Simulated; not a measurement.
**V_B in MgB2C2 (Pnnm), charge −2**

How does the lattice of MgB2C2 (Pnnm) respond to V_B at charge −2, and which states lie at the filling edge? The model is a cell of 80 host atoms with 1 B taken out.

Program: an electronic-structure code. Level of theory: plane-wave PAW DFT, PBEsol; relaxation and single points of a defect supercell at fixed charge in a uniform background. Results are calculated unless marked as measured.

## Step 1: Starting point

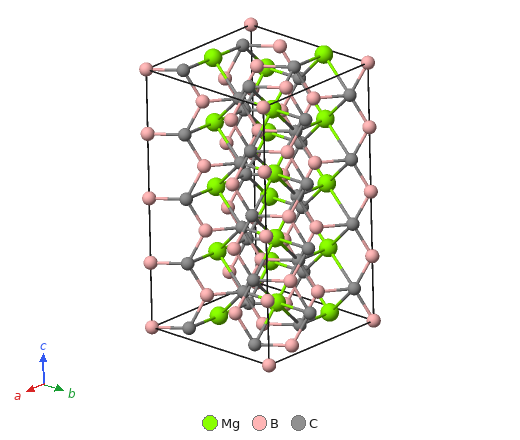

The cell as given, slightly off an axis (magnesium green, boron pink, carbon grey). Bonds to atoms that aren't drawn are left out. Some periodic images of atoms are drawn too.

The cell holds 79 atoms: 16 Mg, 31 B and 32 C. Cell: a = 8.529 Å, b = 8.529 Å, c = 11.064 Å, α = 90.0°, β = 90.0°, γ = 65.6°. It derives from MgB2C2 (space group Pnnm). Nearest the centre at fractional (0.423, 0.807, 0.500): C58 at 1.57 Å, C34 at 1.59 Å, C53 at 1.59 Å, Mg44 at 2.42 Å, Mg22 at 2.44 Å, Mg42 at 2.44 Å, B48 at 2.71 Å, B28 at 2.71 Å. The cell carries charge −2.

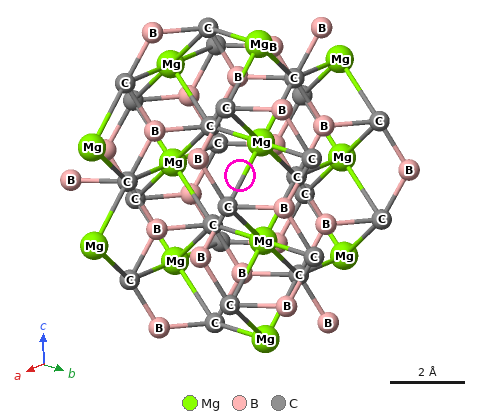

The atoms within 5 Å of the centre. A ring marks the centre wherever it is empty.

As a file:

```xyz
79
Lattice="4.6170 7.1710 0.0000 -4.6170 7.1710 0.0000 0.0000 0.0000 11.0636" Properties=species:S:1:pos:R:3 pbc="T T T"
Mg   -2.3085    3.5855    1.3829
Mg    2.3085    3.5855    1.3829
Mg    0.0000    0.0000    0.0000
Mg    0.0000    7.1710    0.0000
B    -0.5350    5.2320    1.3829
B    -0.5350   12.4030    1.3829
B     0.5350    1.9390    1.3829
B     0.5350    9.1100    1.3829
B    -1.7735    8.8175    0.0000
B     2.8435    8.8175    0.0000
B    -2.8435    5.5245    0.0000
B     1.7735    5.5245    0.0000
C    -0.9958    1.5835    1.3829
C    -0.9958    8.7545    1.3829
C     0.9958    5.5875    1.3829
C     0.9958   12.7585    1.3829
C    -1.3128    5.1690    0.0000
C     3.3043    5.1690    0.0000
C    -3.3043    9.1730    0.0000
C     1.3128    9.1730    0.0000
Mg   -2.3085    3.5855    4.1488
Mg    2.3085    3.5855    4.1488
Mg    0.0000    0.0000    2.7659
Mg    0.0000    7.1710    2.7659
B    -0.5350    5.2320    4.1488
B    -0.5350   12.4030    4.1488
B     0.5350    1.9390    4.1488
B     0.5350    9.1100    4.1488
B    -1.7735    8.8175    2.7659
B     2.8435    8.8175    2.7659
B    -2.8435    5.5245    2.7659
B     1.7735    5.5245    2.7659
C    -0.9958    1.5835    4.1488
C    -0.9958    8.7545    4.1488
C     0.9958    5.5875    4.1488
C     0.9958   12.7585    4.1488
C    -1.3128    5.1690    2.7659
C     3.3043    5.1690    2.7659
C    -3.3043    9.1730    2.7659
C     1.3128    9.1730    2.7659
Mg   -2.3085    3.5855    6.9147
Mg    2.3085    3.5855    6.9147
Mg    0.0000    0.0000    5.5318
Mg    0.0000    7.1710    5.5318
B    -0.5350    5.2320    6.9147
B    -0.5350   12.4030    6.9147
B     0.5350    1.9390    6.9147
B     0.5350    9.1100    6.9147
B     2.8435    8.8175    5.5318
B    -2.8435    5.5245    5.5318
B     1.7735    5.5245    5.5318
C    -0.9958    1.5835    6.9147
C    -0.9958    8.7545    6.9147
C     0.9958    5.5875    6.9147
C     0.9958   12.7585    6.9147
C    -1.3128    5.1690    5.5318
C     3.3043    5.1690    5.5318
C    -3.3043    9.1730    5.5318
C     1.3128    9.1730    5.5318
Mg   -2.3085    3.5855    9.6806
Mg    2.3085    3.5855    9.6806
Mg    0.0000    0.0000    8.2977
Mg    0.0000    7.1710    8.2977
B    -0.5350    5.2320    9.6806
B    -0.5350   12.4030    9.6806
B     0.5350    1.9390    9.6806
B     0.5350    9.1100    9.6806
B    -1.7735    8.8175    8.2977
B     2.8435    8.8175    8.2977
B    -2.8435    5.5245    8.2977
B     1.7735    5.5245    8.2977
C    -0.9958    1.5835    9.6806
C    -0.9958    8.7545    9.6806
C     0.9958    5.5875    9.6806
C     0.9958   12.7585    9.6806
C    -1.3128    5.1690    8.2977
C     3.3043    5.1690    8.2977
C    -3.3043    9.1730    8.2977
C     1.3128    9.1730    8.2977
```

Screening for the image-charge correction: ε∞ = (10.49, 6.47, 9.37), ε0 = (15.98, 10.31, 13.23), computed on the host (DFPT, PBEsol).

The cell's shortest repeat is 8.5 Å.

Spin is on, and the cell's moment is fixed at 1 μB.

## Step 2: Relaxing the atoms, PBEsol

Each atom starts 0.08 Å or so off its site in a random direction: a symmetric start keeps its symmetry, and would miss off-centre moves and Jahn–Teller distortions. Forces are taken at the zone centre alone. The cell holds 2 electrons more than the neutral one, with a uniform background that keeps it neutral on the whole. The electron count is odd, so at least one spin is unpaired; this run locks the moment at 1 μB.

The input, qm2_M1.relax/input.yaml:

```yaml
crystal:
  lattice:
    - [4.61704896, 7.1710112, 0.0]
    - [-4.61704896, 7.1710112, 0.0]
    - [0.0, 0.0, 2.76589616]
  atoms:
    - { symbol: Mg, position: [0.0, 0.5, 0.5] }
    - { symbol: Mg, position: [0.5, 0.0, 0.5] }
    - { symbol: Mg, position: [0.0, 0.0, 0.0] }
    - { symbol: Mg, position: [0.5, 0.5, 0.0] }
    - { symbol: B, position: [0.30686491, 0.42274145, 0.5] }
    - { symbol: B, position: [0.80686491, 0.92274145, 0.5] }
    - { symbol: B, position: [0.19313509, 0.07725855, 0.5] }
    - { symbol: B, position: [0.69313509, 0.57725855, 0.5] }
    - { symbol: B, position: [0.42274145, 0.80686491, 0.0] }
    - { symbol: B, position: [0.92274145, 0.30686491, 0.0] }
    - { symbol: B, position: [0.07725855, 0.69313509, 0.0] }
    - { symbol: B, position: [0.57725855, 0.19313509, 0.0] }
    - { symbol: C, position: [0.00257364, 0.21824658, 0.5] }
    - { symbol: C, position: [0.50257364, 0.71824658, 0.5] }
    - { symbol: C, position: [0.49742636, 0.28175342, 0.5] }
    - { symbol: C, position: [0.99742636, 0.78175342, 0.5] }
    - { symbol: C, position: [0.21824658, 0.50257364, 0.0] }
    - { symbol: C, position: [0.71824658, 0.00257364, 0.0] }
    - { symbol: C, position: [0.28175342, 0.99742636, 0.0] }
    - { symbol: C, position: [0.78175342, 0.49742636, 0.0] }
  supercell: [1, 1, 4]
  defects: [{ vacancy: 48 }]
total_charge: -2
basis:
  ecutwfc: 420
  xc_grid: 2
hamiltonian:
  xc: pbesol
kpoints:
  mp_grid: { grid: [1, 1, 1] }
magnetization:
  spin_polarized: true
  initial_magnetization: 1
  spin_locking: { lock_magnetization: hard }
scf:
  occupations: { method: fixed }
  max_iter: 60
output:
  forces: true
  charged_corrections:
    epsilon: [10.49, 6.47, 9.37]
    static_epsilon: [15.98, 10.31, 13.23]
relax:
  f_tol: 0.02
  max_steps: 80
  random_displacement: { amplitude: 0.08, seed: 3608 }
checkpoint:
  write: "../qm2_M1.relax.run"
  compress: false
  write_wavefunctions: true
  write_every: 100000
```

Launch:

```sh
$ dft run input.yaml --threads 4 --pin off --max-ram 6594MiB --backend cpu --events-out ev --progress --plain --runs-dir out
```

Numbers of over 12 decimals in the logs are rounded to 6 here.

The log of the run:

```text
[... repeated set-up lines and file paths are left out, and long positions are rounded to six places ...]
Engine: dft, aarch64-unknown-linux-gnu
Pseudopotentials: kind: paw
Pseudopotential: Mg, paw, valence charge 10, recommended cutoff 420 eV (normal), Mg.paw
Pseudopotential: B, paw, valence charge 3, recommended cutoff 420 eV (normal), B.paw
Pseudopotential: C, paw, valence charge 4, recommended cutoff 420 eV (normal), C.paw
Functional definition: PBEsol
  exchange = pbesol_x
  correlation = pbesol_c
Crystal: 79 atoms, lattice volume = 732.606 Å³
Basis set: ecut = 420 eV, 14317 PW (Γ), exchange–correlation on 120×120×150 points (8 copies of the dense FFT grid, shifted against one another)
Bands: 271, of which v1, the nominal top of the filled ones, is band 192 counted from 1 (191 counted from 0)
Symmetry: 1 space group operations
k-points: 1
Non-local potential: Mg, projectors of the file, l = 0: 3, l = 1: 2, l = 2: 1
Non-local potential: B, projectors of the file, l = 0: 2, l = 1: 2, l = 2: 1
Non-local potential: C, projectors of the file, l = 0: 2, l = 1: 2, l = 2: 1
PAW form: soft (Blöchl's): semilocal exchange-correlation on the pseudo side does not see the compensation charge
PAW frozen core: Mg, regenerated for the run's functional, and the local potential with it (the file was generated under x = pbe(κ = 0.804, μ = 0.219515), c = pbe(β = 0.066725))
PAW frozen core: B, regenerated for the run's functional, and the local potential with it (the file was generated under x = pbe(κ = 0.804, μ = 0.219515), c = pbe(β = 0.066725))
PAW frozen core: C, regenerated for the run's functional, and the local potential with it (the file was generated under x = pbe(κ = 0.804, μ = 0.219515), c = pbe(β = 0.066725))
PAW one-centre angular grid: Mg, 110 points (default); XC on 64 Gauss nodes
PAW one-centre angular grid: B, 110 points (default); XC on 64 Gauss nodes
PAW one-centre angular grid: C, 110 points (default); XC on 64 Gauss nodes
Initial density: superposition of atomic densities (chi_scale 0.1, normalization cell, long waves kept (reshape's long-wave potential 0.04 eV rms))
Starting moments: Σ|m| = 1 μB on 79 of 79 sites
Initial wavefunctions: pseudopotential atomic-orbital guess
Functional: x = pbesol(κ = 0.804, μ = 0.123457), c = pbesol(β = 0.046)
SCF iter   1: F=—  HF=-43238.353413 eV  |F-HF|=—  |Δ(HF+E_count)|=         —  Δρ=5.36e-2 (↑5.36e-2 ↓5.36e-2)  dr2=1.07e2  dr2_m=1.80e-1  M=1.000 μB ∫|m|=1.009 μB  β_m=0.30  ethr=3.10e-3  ⟨swp⟩=5.0  Hψ=1638  notcnv=0  defer=150
preconditioner: auto → Resta (q_TF=auto, 2.449 Å⁻¹)  ε∞=3.8  [insulator: Δε(μ)=0.519 eV  Ē_g=13.124 eV  n_scr=194 (ndim 8)  ℏωp=21.9 eV  f_vac=0.000  ε∞_Penn≈3.8]
spin=Collinear: Resta preconditioning applied to the charge; magnetization (m = ρ↑ − ρ↓) channel mixes plain (no charge-response kernel on spin).
SCF iter   2: F=—  HF=-43218.066698 eV  |F-HF|=—  |Δ(HF+E_count)|=    2.03e1  Δρ=3.44e-2 (↑3.37e-2 ↓3.44e-2)  dr2=4.20e1  dr2_m=2.15e-2  M=1.000 μB ∫|m|=1.019 μB  β_m=0.53  ethr=3.10e-3  ⟨swp⟩=2.0  Hψ=819  notcnv=0  defer=149
SCF iter   3: F=—  HF=-43204.566862 eV  |F-HF|=—  |Δ(HF+E_count)|=    1.35e1  Δρ=1.35e-2 (↑1.35e-2 ↓1.09e-2)  dr2=9.50e0  dr2_m=5.22e-2  M=1.000 μB ∫|m|=1.122 μB  β_m=0.50  ethr=3.10e-3  ⟨swp⟩=3.0  Hψ=673  notcnv=0  defer=154
SCF iter   4: F=—  HF=-43203.264851 eV  |F-HF|=—  |Δ(HF+E_count)|=    1.30e0  Δρ=6.32e-3 (↑6.32e-3 ↓4.89e-3)  dr2=1.81e0  dr2_m=1.33e-2  M=1.000 μB ∫|m|=1.175 μB  β_m=0.52  ethr=2.48e-3  ⟨swp⟩=2.0  Hψ=609  notcnv=0  defer=149
SCF iter   5: F=—  HF=-43203.112783 eV  |F-HF|=—  |Δ(HF+E_count)|=   1.52e-1  Δρ=2.19e-3 (↑2.19e-3 ↓2.14e-3)  dr2=3.12e-1  dr2_m=2.23e-3  M=1.000 μB ∫|m|=1.160 μB  β_m=0.56  ethr=4.73e-4  ⟨swp⟩=2.5  Hψ=523  notcnv=0  defer=155
SCF iter   6: F=—  HF=-43203.090808 eV  |F-HF|=—  |Δ(HF+E_count)|=   2.20e-2  Δρ=1.29e-3 (↑1.29e-3 ↓1.10e-3)  dr2=7.43e-2  dr2_m=6.99e-4  M=1.000 μB ∫|m|=1.209 μB  β_m=0.60  ethr=8.13e-5  ⟨swp⟩=2.0  Hψ=554  notcnv=0  defer=155
SCF iter   7: F=—  HF=-43203.088486 eV  |F-HF|=—  |Δ(HF+E_count)|=   2.32e-3  Δρ=5.96e-4 (↑5.37e-4 ↓5.96e-4)  dr2=1.57e-2  dr2_m=2.70e-4  M=1.000 μB ∫|m|=1.224 μB  β_m=0.60  ethr=1.94e-5  ⟨swp⟩=2.5  Hψ=598  notcnv=0  defer=155
SCF iter   8: F=—  HF=-43203.089727 eV  |F-HF|=—  |Δ(HF+E_count)|=   1.24e-3  Δρ=3.80e-4 (↑3.80e-4 ↓3.24e-4)  dr2=9.16e-3  dr2_m=1.12e-4  M=1.000 μB ∫|m|=1.255 μB  β_m=0.56  ethr=4.10e-6  ⟨swp⟩=2.5  Hψ=604  notcnv=0  defer=155
SCF iter   9: F=—  HF=-43203.089679 eV  |F-HF|=—  |Δ(HF+E_count)|=   4.82e-5  Δρ=1.61e-4 (↑1.28e-4 ↓1.61e-4)  dr2=6.49e-4  dr2_m=3.80e-5  M=1.000 μB ∫|m|=1.252 μB  β_m=0.62  ethr=2.39e-6  ⟨swp⟩=2.0  Hψ=544  notcnv=0  defer=150
SCF iter  10: F=—  HF=-43203.089864 eV  |F-HF|=—  |Δ(HF+E_count)|=   1.85e-4  Δρ=9.61e-5 (↑9.61e-5 ↓7.21e-5)  dr2=2.20e-4  dr2_m=1.90e-5  M=1.000 μB ∫|m|=1.256 μB  β_m=0.61  ethr=1.69e-7  ⟨swp⟩=2.5  Hψ=609  notcnv=0  defer=150
SCF iter  11: F=—  HF=-43203.089902 eV  |F-HF|=—  |Δ(HF+E_count)|=   3.86e-5  Δρ=4.79e-5 (↑4.39e-5 ↓4.79e-5)  dr2=3.61e-5  dr2_m=1.19e-5  M=1.000 μB ∫|m|=1.259 μB  β_m=0.68  ethr=5.75e-8  ⟨swp⟩=2.0  Hψ=608  notcnv=0  defer=150
SCF iter  12: F=—  HF=-43203.089920 eV  |F-HF|=—  |Δ(HF+E_count)|=   1.74e-5  Δρ=3.34e-5 (↑3.34e-5 ↓2.83e-5)  dr2=9.06e-6  dr2_m=5.60e-6  M=1.000 μB ∫|m|=1.262 μB  β_m=0.81  ethr=2.61e-9  ⟨swp⟩=4.0  Hψ=1215  notcnv=0
SCF iter  13: F=—  HF=-43203.089930 eV  |F-HF|=—  |Δ(HF+E_count)|=   1.04e-5  Δρ=2.53e-5 (↑2.53e-5 ↓2.30e-5)  dr2=6.70e-6  dr2_m=3.53e-6  M=1.000 μB ∫|m|=1.264 μB  β_m=0.90  ethr=2.37e-9  ⟨swp⟩=4.0  Hψ=1189  notcnv=0
SCF iter  14: F=—  HF=-43203.089940 eV  |F-HF|=—  |Δ(HF+E_count)|=   9.67e-6  Δρ=1.78e-5 (↑1.78e-5 ↓1.18e-5)  dr2=3.43e-6  dr2_m=1.16e-6  M=1.000 μB ∫|m|=1.268 μB  β_m=0.95  ethr=1.75e-9  ⟨swp⟩=4.0  Hψ=1211  notcnv=0
SCF iter  15: F=—  HF=-43203.089943 eV  |F-HF|=—  |Δ(HF+E_count)|=   3.12e-6  Δρ=1.67e-5 (↑8.03e-6 ↓1.67e-5)  dr2=8.92e-6  dr2_m=4.81e-7  M=1.000 μB ∫|m|=1.270 μB  β_m=0.80  ethr=8.95e-10  ⟨swp⟩=3.5  Hψ=1159  notcnv=0
SCF iter  16: F=—  HF=-43203.089944 eV  |F-HF|=—  |Δ(HF+E_count)|=   1.01e-6  Δρ=1.35e-5 (↑1.35e-5 ↓5.85e-6)  dr2=2.61e-6  dr2_m=4.75e-7  M=1.000 μB ∫|m|=1.272 μB  β_m=0.82  ethr=8.95e-10  ⟨swp⟩=3.5  Hψ=1156  notcnv=0
SCF iter  17: F=—  HF=-43203.089945 eV  |F-HF|=—  |Δ(HF+E_count)|=   8.70e-7  Δρ=9.87e-6 (↑9.87e-6 ↓4.49e-6)  dr2=1.92e-6  dr2_m=2.25e-7  M=1.000 μB ∫|m|=1.274 μB  β_m=0.77  ethr=6.82e-10  ⟨swp⟩=3.0  Hψ=1095  notcnv=0
[...]
relax step   4: F+E_penalty+E_count = -43210.08650342 eV  Δ(F+E_penalty+E_count) = -1.413e-1 eV  max|allowed force component| = 2.764e-1 eV/Å  Δτ_max = 0.2000 Å  (7 SCF iters, dr2 threshold 2.22e-5 eV, accepted)
relax step   5: F+E_penalty+E_count = -43210.17630613 eV  Δ(F+E_penalty+E_count) = -8.980e-2 eV  max|allowed force component| = 1.093e-1 eV/Å  Δτ_max = 0.0878 Å  (7 SCF iters, dr2 threshold 4.77e-6 eV, accepted)
relax step   6: F+E_penalty+E_count = -43210.19053361 eV  Δ(F+E_penalty+E_count) = -1.423e-2 eV  max|allowed force component| = 1.243e-1 eV/Å  Δτ_max = 0.1485 Å  (8 SCF iters, dr2 threshold 1.87e-6 eV, accepted)
relax step   7: F+E_penalty+E_count = -43210.19557879 eV  Δ(F+E_penalty+E_count) = -5.045e-3 eV  max|allowed force component| = 6.050e-2 eV/Å  Δτ_max = 0.0215 Å  (6 SCF iters, dr2 threshold 2.42e-6 eV, accepted)
relax step   8: F+E_penalty+E_count = -43210.19652625 eV  Δ(F+E_penalty+E_count) = -9.475e-4 eV  max|allowed force component| = 2.904e-2 eV/Å  Δτ_max = 0.0176 Å  (7 SCF iters, dr2 threshold 8.68e-7 eV, accepted)
SCF iter   1: F=—  HF=-43210.196592 eV  |F-HF|=—  |Δ(HF+E_count)|=         —  Δρ=9.71e-5 (↑9.71e-5 ↓9.56e-5)  dr2=2.18e-4  dr2_m=8.32e-7  M=1.000 μB ∫|m|=1.148 μB  β_m=0.30  ethr=5.03e-7  ⟨swp⟩=5.0  Hψ=935  notcnv=0  defer=155
SCF iter   2: F=—  HF=-43210.196570 eV  |F-HF|=—  |Δ(HF+E_count)|=   2.24e-5  Δρ=6.64e-5 (↑6.64e-5 ↓6.61e-5)  dr2=9.00e-5  dr2_m=3.55e-7  M=1.000 μB ∫|m|=1.148 μB  β_m=0.57  ethr=5.70e-8  ⟨swp⟩=1.0  Hψ=558  notcnv=0  defer=150
SCF iter   3: F=—  HF=-43210.196749 eV  |F-HF|=—  |Δ(HF+E_count)|=   1.79e-4  Δρ=1.29e-5 (↑1.29e-5 ↓1.19e-5)  dr2=3.45e-6  dr2_m=4.29e-8  M=1.000 μB ∫|m|=1.148 μB  β_m=0.59  ethr=2.35e-8  ⟨swp⟩=2.0  Hψ=642  notcnv=0  defer=150
SCF iter   4: F=—  HF=-43210.196749 eV  |F-HF|=—  |Δ(HF+E_count)|=   2.66e-7  Δρ=3.89e-6 (↑3.68e-6 ↓3.89e-6)  dr2=3.67e-7  dr2_m=2.26e-9  M=1.000 μB ∫|m|=1.148 μB  β_m=0.68  ethr=9.01e-10  ⟨swp⟩=2.0  Hψ=683  notcnv=0  defer=150
iter 5 did not close the SCF: its close was put off for a magnetic moment that had not settled (scf_convergence_deferred on its scf_iter line)
SCF iter   5: F=-43210.196749 eV  HF=-43210.196749 eV  |F-HF|=4.72e-8  |Δ(HF+E_count)|=   2.91e-8  Δρ=1.51e-6 (↑1.35e-6 ↓1.51e-6)  dr2=8.85e-8  dr2_m=1.33e-9  M=1.000 μB ∫|m|=1.148 μB  β_m=0.68  ethr=2.61e-11  ⟨swp⟩=3.5  Hψ=1307  notcnv=0
SCF iter   6: F=-43210.196749 eV  HF=-43210.196749 eV  |F-HF|=5.14e-9  |Δ(HF+E_count)|=  9.46e-11  Δρ=5.59e-7 (↑5.15e-7 ↓5.59e-7)  dr2=1.26e-8  dr2_m=1.78e-10  M=1.000 μB ∫|m|=1.148 μB  ethr=2.31e-11  ⟨swp⟩=2.0  Hψ=1454  notcnv=0
SCF 9 converged in 6 iterations: F = -43210.196749 eV  dr2 = 1.26e-8
relax step   9: F+E_penalty+E_count = -43210.19674868 eV  Δ(F+E_penalty+E_count) = -2.224e-4 eV  max|allowed force component| = 8.155e-3 eV/Å  Δτ_max = 0.0038 Å  (6 SCF iters, accepted)
NSCF: frozen V_eff on 1 k-points
the band table was solved once a step of the walk had ended and its energy, with any forces and stress, was formed, with the checks that follow a solve (2578 applications of the Hamiltonian). They found nothing against the state; [...]
SCF converged after 6 iterations
Stability checked in part: among states of this total moment the steps that led to this state did not find it unstable. No probe was made; neither looks for a lower state of another moment (fixed_total_moment; see scf.lower_state_search)
Magnetization: 1.0000 μB (192.0000 up, 191.0000 down)
Absolute magnetization: 1.1505 μB (∫|ρ↑−ρ↓|, with the PAW one-centre terms)
Spin contamination: 0.0047 ħ² per cell (⟨S²⟩ above its minimum at these occupations)
Per-site moments (μB) at R_I (Å): [(0.00160376, 0.941106), (0.000339533, 0.944930), (0.000420742, 0.950998), [... 76 left out ...]
Free energy (F): -43210.196749 eV
Harris-Foulkes:  -43210.196749 eV  (|F-HF|=5.14e-9)
Internal energy: -43210.196749 eV  (E = F + TS)
E sigma→0 (E₀):  -43210.196749 eV
Fermi energy:    8.648418 (↑ 8.648418, ↓ 8.418718) eV
--- Per-component energies (eV) ---
  E_band       = -4900.378414
  E_kinetic    = 5674.062819
  E_local      = -30198.162013  (includes V_loc(G=0)·N_el)
  E_nonlocal   = 2763.908881
  E_hartree    = 10648.721525
  E_xc         = -3022.251424
  E_vxc        = -3734.437452  (∫ρ·V_xc dr)
  E_paw        = -9877.772348  (= ΣΔE_a)
  E_vpaw       = -703.193989  (= ΣTr[D̂ρ^β])
  E_aug_tail   = 0.000126  (compensation charges beyond the density's cutoff)
  E_ewald      = -19200.777366
  E_core_change = 2.073051  (= ΣΔE_core)
  E_smearing   = -0.000000  (= −TS)
  E_closure    = -0.000000  (closes the sum)
  E_deformation_potential = -32.831909  (in the stress; not in F)
  Σ components = -43210.196749   (vs F -43210.196749, Δ=0.00e0)
--- Forces (eV/Å), atoms counted from 1 ---
  atom   1  Mg    -0.00070958    -0.00017121    -0.00006605
  atom   2  Mg     0.00054865    -0.00030682     0.00080924
  [... 19 atoms left out ...]
  atom  22  Mg     0.00158964    -0.00020680     0.00029590
  [... 4 atoms left out ...]
  atom  27  B     -0.00166211    -0.00110047     0.00177703
  atom  28  B     -0.00032674    -0.00076429    -0.00197325
  [... 5 atoms left out ...]
  atom  34  C     -0.00096976     0.00128737    -0.00118324
  [... 7 atoms left out ...]
  atom  42  Mg    -0.00148907     0.00259380     0.00047639
  [... 1 atom left out ...]
  atom  44  Mg     0.00028015    -0.00149782     0.00060712
  [... 2 atoms left out ...]
  atom  47  B     -0.00172145    -0.00142808    -0.00356935
  atom  48  B     -0.00083670     0.00020544    -0.00062084
  [... 4 atoms left out ...]
  atom  53  C      0.00014255     0.00204599     0.00336365
  [... 4 atoms left out ...]
  atom  58  C     -0.00007440     0.00214657     0.00030312
  [... 21 atoms left out ...]
  max |Σ_I F_I| component: 3.86e-5 eV/Å
--- Charged-cell corrections in eV (Makov–Payne, q = -2.000 e, ε = [15.980, 10.310, 13.230]) ---
  F (periodic)     = -43210.196749  (uncorrected; the corrections below are reported, never added to it)
  E_corr1          = +0.682712  (monopole, q²α_M/2ε̄L, of the cell on which ε is isotropic)
  F Makov-Payne    = -43209.514036  (F + E_corr1; no measured alignment; for a localised charge, not one spread in a band: unchecked)
  no potential alignment in this run, which stands beside a crystal: run the host's input off dft write-host-input, and read the two finished runs by dft place-levels (neither reads a slab, a wire or a sheet, whose cell leaves a vacuum)
--- Band table (eV) ---
  k-point 0 ↑: bands = ["-67.0961", "-67.0767", "-67.0487", "-67.0450", [... 263 left out ...] "17.2103", "17.3123", "17.4296", "17.5001"]
  k-point 0 ↓: bands = ["-67.0961", "-67.0765", "-67.0478", "-67.0441", [... 263 left out ...] "17.2314", "17.3355", "17.4394", "17.5174"]
--- Relaxed structure (9 steps of the walk, 9 accepted, 0 SCFs on fresh bases) ---
  F+E_penalty+E_count = -43210.19674868 eV   max|allowed force component| = 8.155e-3 eV/Å
  atoms:
    - { symbol: Mg, position: [0.001648, 0.496642, 0.126322] }
    - { symbol: Mg, position: [0.498958, -0.001115, 0.128018] }
    [... 19 atoms left out ...]
    - { symbol: Mg, position: [0.504363, -0.025278, 0.382973] }
    [... 4 atoms left out ...]
    - { symbol: B, position: [0.194457, 0.092312, 0.378050] }
    - { symbol: B, position: [0.691769, 0.580625, 0.375671] }
    [... 5 atoms left out ...]
    - { symbol: C, position: [0.505657, 0.707375, 0.362599] }
    [... 7 atoms left out ...]
    - { symbol: Mg, position: [0.504517, -0.025752, 0.618918] }
    [... 1 atom left out ...]
    - { symbol: Mg, position: [0.456097, 0.558201, 0.500993] }
    [... 2 atoms left out ...]
    - { symbol: B, position: [0.194490, 0.092297, 0.623965] }
    - { symbol: B, position: [0.691760, 0.580586, 0.626375] }
    [... 4 atoms left out ...]
    - { symbol: C, position: [0.505606, 0.707266, 0.639427] }
    [... 4 atoms left out ...]
    - { symbol: C, position: [0.284952, 1.050575, 0.500997] }
    [... 21 atoms left out ...]
```

Wall time 75 s (4 threads of Arm Neoverse V2, shared host); peak memory 1.4 GiB; 4.8 min of CPU time.

[end of part 1 of 2]

[Logs are printed without paths, hosts, clocks, repeated set-up lines and the standing remarks that a program may print on its own settings, such as how far it seeks lower states.]

[Hosts, paths, dates, database ids (printed as entryN), source tags and the programs' standing remarks are cut or masked in the printed files.]

[A defect's name tells the site on which it was built; relaxed atoms can leave that site.]

[For some hosts the program warned that the k-mesh of the response run may be too coarse for force constants and the static dielectric constant; such warnings are not shown here.]
